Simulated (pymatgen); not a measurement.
# K₄HgP₂: X-ray and neutron lines compared

K₄HgP₂, trigonal, space group R3̄m (No. 166), with a = 5.671 Å and c = 26.977 Å. Both patterns were computed from this one structure by kinematic theory, for Cu Kα₁ radiation (1.5406 Å) and neutrons of 1.1545 Å (nuclear scattering alone). The axis Q = 4π sin θ/λ doesn’t depend on the wavelength, so lines of the same planes stand at the same place.

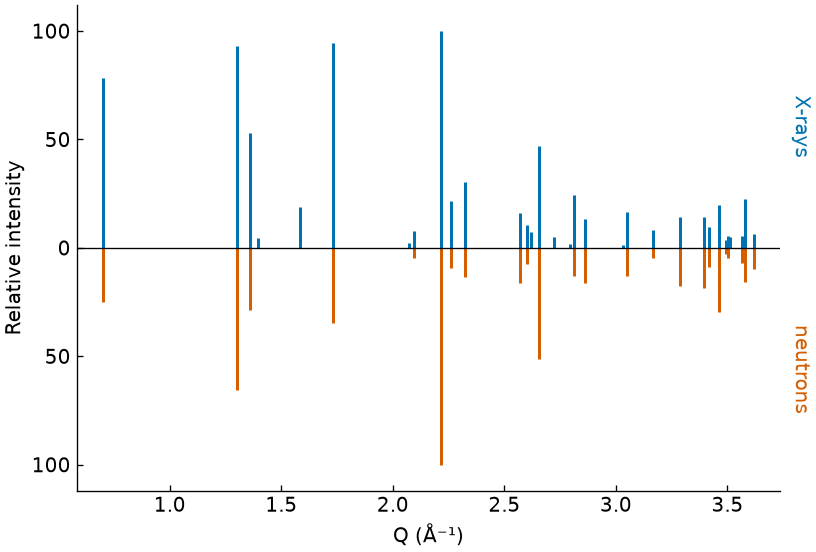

(110), at d = 2.836 Å, is the strongest line with both in the range shown. (015) goes from 94 % with X-rays to 35 % with neutrons. X-rays scatter from electrons, so Hg with 80 of them outweighs P with 15, and the atoms' scattering falls off towards high Q. Neutrons scatter from nuclei, without such a fall-off, and with scattering lengths that have nothing to do with the number of electrons: 12.7 fm for Hg, 3.7 fm for K and 5.1 fm for P. The X-ray pattern was computed with B factors of 0.3 to 0.5 Å², the neutron pattern with B factors of 0.6 to 0.9 Å². Both patterns are scaled to their strongest line in the range shown; lines under about 2 % are missing.

Run times and hardware (pymatgen, K4HgP2), all on 1 thread of Arm Neoverse V2, shared host:

| run | wall time |
| --- | --- |
| X-ray powder pattern | 1.3 s |
| neutron powder pattern | 1.3 s |
